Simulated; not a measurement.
# Molecular dynamics of C₅H₈ (part 1 of 2)

The run: molecular dynamics of C₅H₈, SMILES CC#CCC. Method and program: RKS PBE-d4/def2-SVP.

The geometry comes from this level: PBE0-D4/def2-TZVP. Figures and captions count atoms from 1; the log counts them from 0 in places.

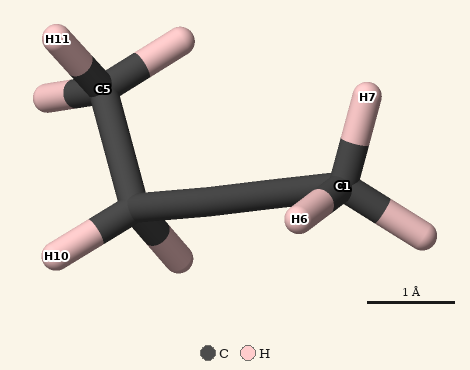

Fig. 1: The starting structure (stick view, seen at a tilt; atoms are numbered from 1 in the order of the input).

Input file:
```yaml
crystal:
  periodic: [false, false, false]
  atoms:
    - {symbol: C, position_ang: [-2.367166, 0.049701, 1.375456]}
    - {symbol: C, position_ang: [-1.053855, 0.208023, 0.779097]}
    - {symbol: C, position_ang: [0.035530, 0.343684, 0.288253]}
    - {symbol: C, position_ang: [1.348081, 0.484166, -0.323272]}
    - {symbol: C, position_ang: [1.618176, -0.562933, -1.400447]}
    - {symbol: H, position_ang: [-2.290049, -0.222625, 2.431222]}
    - {symbol: H, position_ang: [-2.936655, -0.733920, 0.869143]}
    - {symbol: H, position_ang: [-2.943335, 0.976279, 1.310298]}
    - {symbol: H, position_ang: [1.437675, 1.487919, -0.752792]}
    - {symbol: H, position_ang: [2.115235, 0.419163, 0.456007]}
    - {symbol: H, position_ang: [1.564153, -1.570081, -0.983507]}
    - {symbol: H, position_ang: [0.881270, -0.492377, -2.202393]}
    - {symbol: H, position_ang: [2.611439, -0.421801, -1.832166]}
basis:
  gaussian: {orbitals: def2-SVP}
hamiltonian: {xc: {name: PBE}, dispersion: d4}
md: {timestep: 2 fs, n_steps: 50, ensemble: nvt_langevin, temperature: 500, initial_velocities: maxwell_boltzmann, friction: 0.01, seed: 349}
```

Hardware: 4 threads of Arm Neoverse V1, 23 GiB of memory available, shared host.

Command:
```bash
dft run in.yaml --threads 4 --pin off --events-out ev --progress --plain --max-ram 10444MiB
```

What the program printed:
```
Functional definition: PBE
  name "PBE"
  cite "Perdew, Burke & Ernzerhof, Phys. Rev. Lett. 77, 3865 (1996) doi:10.1103/PhysRevLett.77.3865"
  parent pbe
  parameter kappa = 0.804
  parameter beta = 0.06672455060314922
  exchange = pbe_x(kappa = kappa, mu = beta*pi^2/3)
  correlation = pbe_c(beta = beta)
1254 factors; their error is unknown
mean field evaluation 1: about -5289.9418 eV, gradient 6.9e1 eV
mean field evaluation 2: about -5280.4481 eV, gradient 8.9e1 eV
mean field evaluation 4: about -5302.4389 eV, gradient 1.1e1 eV
mean field evaluation 8: about -5302.6718 eV, gradient 2.5e-1 eV
mean field evaluation 16: about -5302.6719 eV, gradient 5.7e-5 eV
mean field -5302.67193155 eV, -194.8695992042 hartree, gradient 5.7e-5 eV, S^2 0.000000; 0 other end points of the search recorded, 0 dependent functions left out
the calculation of the forces begins
reference -5302.67196864 eV, -194.8696005674 hartree; 19, 19 occupied and 91, 91 virtual orbitals, 1254 factors
md step     0: t =     0.00 fs  T =   461.5 K  F+E_penalty+E_count = -5302.87687978 eV  E_kin = 0.775560 eV  (26 SCF iters)
these checks for a lower state are left out or cut short: starts, cluster_reference, orbital_swaps, neighbouring_geometries, increment
1254 factors; their error is unknown
mean field -5302.51642914 eV, -194.8638845962 hartree, gradient 6.6e-6 eV, S^2 0.000000; 0 other end points of the search recorded, 0 dependent functions left out
the calculation of the forces begins
reference -5302.51646647 eV, -194.8638859680 hartree; 19, 19 occupied and 91, 91 virtual orbitals, 1254 factors
md step     1: t =     2.00 fs  T =   406.1 K  F+E_penalty+E_count = -5302.72062283 eV  E_kin = 0.682416 eV  (31 SCF iters, 5 dispersion substeps)
[... from here on the SCF iterations and repeated set-up lines of each step are left out, up to the last step ...]
md step     2: t =     4.00 fs  T =   243.4 K  F+E_penalty+E_count = -5302.46074495 eV  E_kin = 0.408968 eV  (31 SCF iters, 5 dispersion substeps)
md step     3: t =     6.00 fs  T =   214.5 K  F+E_penalty+E_count = -5302.46891919 eV  E_kin = 0.360430 eV  (32 SCF iters, 5 dispersion substeps)
md step     4: t =     8.00 fs  T =   239.0 K  F+E_penalty+E_count = -5302.44773705 eV  E_kin = 0.401592 eV  (31 SCF iters, 5 dispersion substeps)
md step     5: t =    10.00 fs  T =   331.8 K  F+E_penalty+E_count = -5302.57140341 eV  E_kin = 0.557534 eV  (31 SCF iters, 5 dispersion substeps)
md step     6: t =    12.00 fs  T =   325.4 K  F+E_penalty+E_count = -5302.64198786 eV  E_kin = 0.546781 eV  (31 SCF iters, 5 dispersion substeps)
md step     7: t =    14.00 fs  T =   245.3 K  F+E_penalty+E_count = -5302.49297139 eV  E_kin = 0.412208 eV  (31 SCF iters, 5 dispersion substeps)
md step     8: t =    16.00 fs  T =   255.9 K  F+E_penalty+E_count = -5302.39785157 eV  E_kin = 0.429929 eV  (31 SCF iters, 5 dispersion substeps)
md step     9: t =    18.00 fs  T =   286.3 K  F+E_penalty+E_count = -5302.42051539 eV  E_kin = 0.481151 eV  (31 SCF iters, 5 dispersion substeps)
md step    10: t =    20.00 fs  T =   231.9 K  F+E_penalty+E_count = -5302.29126063 eV  E_kin = 0.389733 eV  (31 SCF iters, 5 dispersion substeps)
md step    11: t =    22.00 fs  T =   327.6 K  F+E_penalty+E_count = -5302.44787127 eV  E_kin = 0.550471 eV  (31 SCF iters, 5 dispersion substeps)
md step    12: t =    24.00 fs  T =   371.2 K  F+E_penalty+E_count = -5302.48501134 eV  E_kin = 0.623794 eV  (31 SCF iters, 5 dispersion substeps)
md step    13: t =    26.00 fs  T =   294.7 K  F+E_penalty+E_count = -5302.29363957 eV  E_kin = 0.495258 eV  (32 SCF iters, 5 dispersion substeps)
md step    14: t =    28.00 fs  T =   370.1 K  F+E_penalty+E_count = -5302.44743440 eV  E_kin = 0.621831 eV  (32 SCF iters, 5 dispersion substeps)
md step    15: t =    30.00 fs  T =   385.2 K  F+E_penalty+E_count = -5302.48301953 eV  E_kin = 0.647335 eV  (30 SCF iters, 5 dispersion substeps)
md step    16: t =    32.00 fs  T =   354.3 K  F+E_penalty+E_count = -5302.46446473 eV  E_kin = 0.595353 eV  (28 SCF iters, 5 dispersion substeps)
md step    17: t =    34.00 fs  T =   389.4 K  F+E_penalty+E_count = -5302.57132761 eV  E_kin = 0.654359 eV  (30 SCF iters, 5 dispersion substeps)
md step    18: t =    36.00 fs  T =   277.6 K  F+E_penalty+E_count = -5302.35550632 eV  E_kin = 0.466498 eV  (30 SCF iters, 5 dispersion substeps)
md step    19: t =    38.00 fs  T =   283.6 K  F+E_penalty+E_count = -5302.40215883 eV  E_kin = 0.476511 eV  (31 SCF iters, 5 dispersion substeps)
md step    20: t =    40.00 fs  T =   296.4 K  F+E_penalty+E_count = -5302.38652111 eV  E_kin = 0.498091 eV  (30 SCF iters, 5 dispersion substeps)
md step    21: t =    42.00 fs  T =   274.7 K  F+E_penalty+E_count = -5302.27367220 eV  E_kin = 0.461656 eV  (31 SCF iters, 5 dispersion substeps)
md step    22: t =    44.00 fs  T =   398.7 K  F+E_penalty+E_count = -5302.53847169 eV  E_kin = 0.670044 eV  (32 SCF iters, 5 dispersion substeps)
md step    23: t =    46.00 fs  T =   348.3 K  F+E_penalty+E_count = -5302.42348742 eV  E_kin = 0.585335 eV  (32 SCF iters, 5 dispersion substeps)
md step    24: t =    48.00 fs  T =   342.1 K  F+E_penalty+E_count = -5302.37123742 eV  E_kin = 0.574795 eV  (32 SCF iters, 5 dispersion substeps)
md step    25: t =    50.00 fs  T =   441.1 K  F+E_penalty+E_count = -5302.47454843 eV  E_kin = 0.741269 eV  (30 SCF iters, 5 dispersion substeps)
md step    26: t =    52.00 fs  T =   360.4 K  F+E_penalty+E_count = -5302.27797029 eV  E_kin = 0.605633 eV  (29 SCF iters, 5 dispersion substeps)
md step    27: t =    54.00 fs  T =   359.6 K  F+E_penalty+E_count = -5302.32472589 eV  E_kin = 0.604188 eV  (31 SCF iters, 5 dispersion substeps)
md step    28: t =    56.00 fs  T =   351.5 K  F+E_penalty+E_count = -5302.36950866 eV  E_kin = 0.590732 eV  (32 SCF iters, 5 dispersion substeps)
md step    29: t =    58.00 fs  T =   351.4 K  F+E_penalty+E_count = -5302.32497727 eV  E_kin = 0.590542 eV  (31 SCF iters, 5 dispersion substeps)
md step    30: t =    60.00 fs  T =   452.6 K  F+E_penalty+E_count = -5302.47774511 eV  E_kin = 0.760465 eV  (30 SCF iters, 5 dispersion substeps)
md step    31: t =    62.00 fs  T =   361.0 K  F+E_penalty+E_count = -5302.37080443 eV  E_kin = 0.606574 eV  (30 SCF iters, 5 dispersion substeps)
md step    32: t =    64.00 fs  T =   314.0 K  F+E_penalty+E_count = -5302.28259795 eV  E_kin = 0.527676 eV  (31 SCF iters, 5 dispersion substeps)
md step    33: t =    66.00 fs  T =   335.7 K  F+E_penalty+E_count = -5302.27917770 eV  E_kin = 0.564021 eV  (31 SCF iters, 5 dispersion substeps)
md step    34: t =    68.00 fs  T =   334.5 K  F+E_penalty+E_count = -5302.28173583 eV  E_kin = 0.562145 eV  (32 SCF iters, 5 dispersion substeps)
md step    35: t =    70.00 fs  T =   408.2 K  F+E_penalty+E_count = -5302.40856990 eV  E_kin = 0.685856 eV  (28 SCF iters, 5 dispersion substeps)
md step    36: t =    72.00 fs  T =   452.0 K  F+E_penalty+E_count = -5302.48019246 eV  E_kin = 0.759568 eV  (30 SCF iters, 5 dispersion substeps)
md step    37: t =    74.00 fs  T =   451.2 K  F+E_penalty+E_count = -5302.54049687 eV  E_kin = 0.758132 eV  (30 SCF iters, 5 dispersion substeps)
md step    38: t =    76.00 fs  T =   389.4 K  F+E_penalty+E_count = -5302.43131674 eV  E_kin = 0.654278 eV  (32 SCF iters, 5 dispersion substeps)
md step    39: t =    78.00 fs  T =   332.8 K  F+E_penalty+E_count = -5302.34330333 eV  E_kin = 0.559263 eV  (32 SCF iters, 5 dispersion substeps)
md step    40: t =    80.00 fs  T =   364.8 K  F+E_penalty+E_count = -5302.48874591 eV  E_kin = 0.612921 eV  (31 SCF iters, 5 dispersion substeps)
md step    41: t =    82.00 fs  T =   359.1 K  F+E_penalty+E_count = -5302.43228175 eV  E_kin = 0.603402 eV  (30 SCF iters, 5 dispersion substeps)
md step    42: t =    84.00 fs  T =   405.0 K  F+E_penalty+E_count = -5302.56879810 eV  E_kin = 0.680571 eV  (30 SCF iters, 5 dispersion substeps)
md step    43: t =    86.00 fs  T =   429.9 K  F+E_penalty+E_count = -5302.53709145 eV  E_kin = 0.722435 eV  (29 SCF iters, 5 dispersion substeps)
md step    44: t =    88.00 fs  T =   333.4 K  F+E_penalty+E_count = -5302.30563081 eV  E_kin = 0.560254 eV  (30 SCF iters, 5 dispersion substeps)
md step    45: t =    90.00 fs  T =   312.0 K  F+E_penalty+E_count = -5302.29073547 eV  E_kin = 0.524293 eV  (31 SCF iters, 5 dispersion substeps)
md step    46: t =    92.00 fs  T =   300.7 K  F+E_penalty+E_count = -5302.24793588 eV  E_kin = 0.505224 eV  (30 SCF iters, 5 dispersion substeps)
md step    47: t =    94.00 fs  T =   340.8 K  F+E_penalty+E_count = -5302.32400812 eV  E_kin = 0.572668 eV  (32 SCF iters, 5 dispersion substeps)
md step    48: t =    96.00 fs  T =   404.8 K  F+E_penalty+E_count = -5302.43084148 eV  E_kin = 0.680176 eV  (30 SCF iters, 5 dispersion substeps)
md step    49: t =    98.00 fs  T =   421.5 K  F+E_penalty+E_count = -5302.39493914 eV  E_kin = 0.708239 eV  (31 SCF iters, 5 dispersion substeps)
these checks for a lower state are left out or cut short: starts, cluster_reference, orbital_swaps, neighbouring_geometries, increment
1254 factors; their error is unknown
mean field -5302.18354877 eV, -194.8516514683 hartree, gradient 8.9e-6 eV, S^2 0.000000; 0 other end points of the search recorded, 0 dependent functions left out
the calculation of the forces begins
reference -5302.18358582 eV, -194.8516528299 hartree; 19, 19 occupied and 91, 91 virtual orbitals, 1254 factors
1254 factors; their error is unknown
mean field evaluation 416: about -5302.1835 eV, gradient 6.3e-2 eV
mean field -5302.18354877 eV, -194.8516514683 hartree, gradient 1.7e-5 eV, S^2 0.000000; 1 other end points of the search recorded, 0 dependent functions left out
the calculation of the forces begins
reference -5302.18358582 eV, -194.8516528299 hartree; 19, 19 occupied and 91, 91 virtual orbitals, 1254 factors
md step    50: t =   100.00 fs  T =   439.3 K  F+E_penalty+E_count = -5302.38662779 eV  E_kin = 0.738169 eV  (28 SCF iters, 5 dispersion substeps)
```

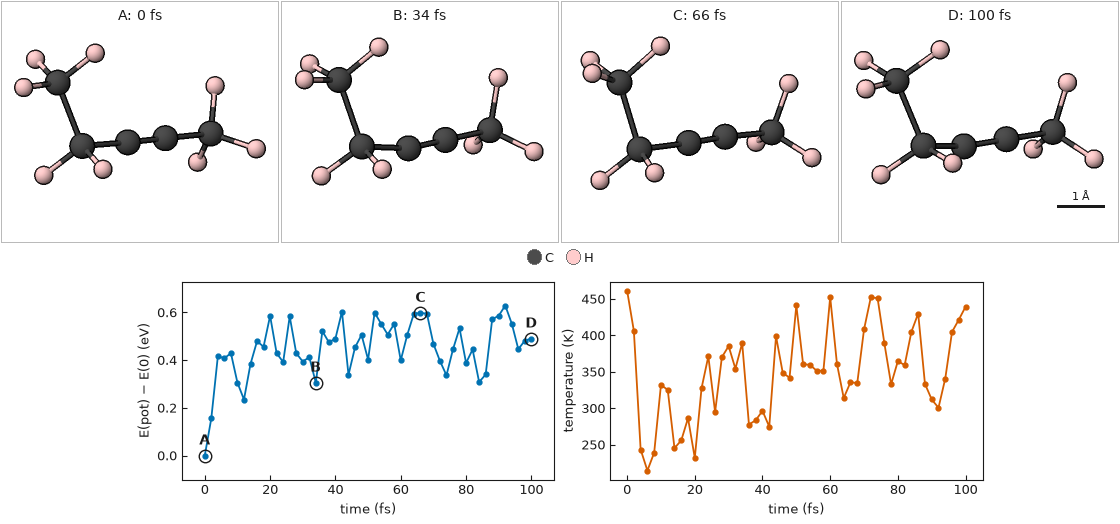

Fig. 2: Frames of the molecular dynamics (ball-and-stick, seen at a tilt) above the curves, on which the letters mark them. The trajectory kept here has 51 frames over 100 fs. The temperature starts at 462 K, ranges from 214 to 462 K and averages 377 K over the second half. The potential energy ends 0.490 eV above its first value. After an unweighted best fit of the last frame on the first, the root-mean-square displacement is 0.22 Å, and H7 has moved furthest (0.43 Å).

```
Total energy: -5302.38666484 eV, -194.8591158461 hartree
Atom 0 at    -2.158333    -0.005844     1.075259 Å, force     0.057250     0.618433    -0.356615 eV/Å
Atom 1 at    -0.793773     0.182026     0.615286 Å, force     1.821130     0.697796    -0.899941 eV/Å
Atom 2 at     0.343016     0.400102     0.157757 Å, force    -1.894551    -0.817125     0.412488 eV/Å
Atom 3 at     1.747451     0.348206    -0.234054 Å, force    -1.429630     0.570417    -3.621782 eV/Å
Atom 4 at     2.144594    -0.794441    -1.241924 Å, force    -0.380401    -0.402806     0.676994 eV/Å
Atom 5 at    -2.179114     0.096172     2.174315 Å, force    -0.265338     0.182858     0.224932 eV/Å
Atom 6 at    -2.404674    -1.069579     0.870385 Å, force    -0.638549     0.214746    -0.206986 eV/Å
Atom 7 at    -2.844241     0.786227     0.591903 Å, force     0.421288    -1.206139     0.543019 eV/Å
Atom 8 at     2.040004     1.293528    -0.774485 Å, force     0.038938    -0.116157     0.777494 eV/Å
Atom 9 at     2.210545     0.221393     0.682856 Å, force     2.103346    -0.124048     2.261187 eV/Å
Atom 10 at     1.844853    -1.790185    -0.696317 Å, force     0.733287     1.180490    -1.344912 eV/Å
Atom 11 at     1.650710    -0.676706    -2.269138 Å, force     0.125570    -0.252944     1.177030 eV/Å
Atom 12 at     3.254961    -0.676752    -1.448404 Å, force    -0.692340    -0.545520     0.357092 eV/Å
Dipole moment:    -0.006825    -0.052475     0.029287 e Å
```

Trajectory as extended XYZ (Å, eV, eV/Å), 16 of the 51 frames kept, from step=0 to step=50:
```
13
Properties=species:S:1:pos:R:3:forces:R:3 step=0 time_fs=0.0 energy=-5302.87688 temperature=461.5
C    -2.3672    0.0497    1.3755    0.3753   0.0460  -0.1694
C    -1.0539    0.2080    0.7791   -1.8044  -0.2311   0.8072
C     0.0355    0.3437    0.2883    1.7919   0.2728  -0.7634
C     1.3481    0.4842   -0.3233   -0.3010  -0.2717  -0.0717
C     1.6182   -0.5629   -1.4004    0.0234   0.2103   0.1724
H    -2.2900   -0.2226    2.4312   -0.0112  -0.1452   0.5606
H    -2.9367   -0.7339    0.8691   -0.3399  -0.4045  -0.2345
H    -2.9433    0.9763    1.3103   -0.3439   0.4656  -0.0110
H     1.4377    1.4879   -0.7528    0.0844   0.5289  -0.2069
H     2.1152    0.4192    0.4560    0.4199  -0.0004   0.3918
H     1.5642   -1.5701   -0.9835   -0.0240  -0.5302   0.1914
H     0.8813   -0.4924   -2.2024   -0.3696   0.0155  -0.4256
H     2.6114   -0.4218   -1.8322    0.4990   0.0440  -0.2407
13
Properties=species:S:1:pos:R:3:forces:R:3 step=3 time_fs=6.0 energy=-5302.46892 temperature=214.5
C    -2.3703    0.0287    1.3661   -1.8789   0.6910   0.1405
C    -1.0928    0.2166    0.8104    4.0850   0.6694  -1.1682
C     0.0473    0.4024    0.3417   -0.6439  -0.3670  -0.1603
C     1.3874    0.4921   -0.3601   -1.2337  -0.1147   0.8922
C     1.6120   -0.6216   -1.4033    0.8422   0.4411  -0.2053
H    -2.3401   -0.1843    2.4806   -0.2470  -0.0326  -0.7972
H    -2.8194   -0.8046    0.7474   -0.3941   0.3996   0.8078
H    -2.9447    1.0217    1.1789    0.1915  -1.3639   0.4093
H     1.4532    1.5290   -0.8507    0.3102  -0.9948   0.6203
H     2.1715    0.3052    0.4250   -0.1554   0.7587  -0.2621
H     1.6923   -1.6600   -0.9541   -0.7204   0.7242  -0.4217
H     0.9101   -0.4575   -2.2583    0.0788  -0.7349   0.3008
H     2.6430   -0.4374   -1.7990   -0.2345  -0.0761  -0.1559
```
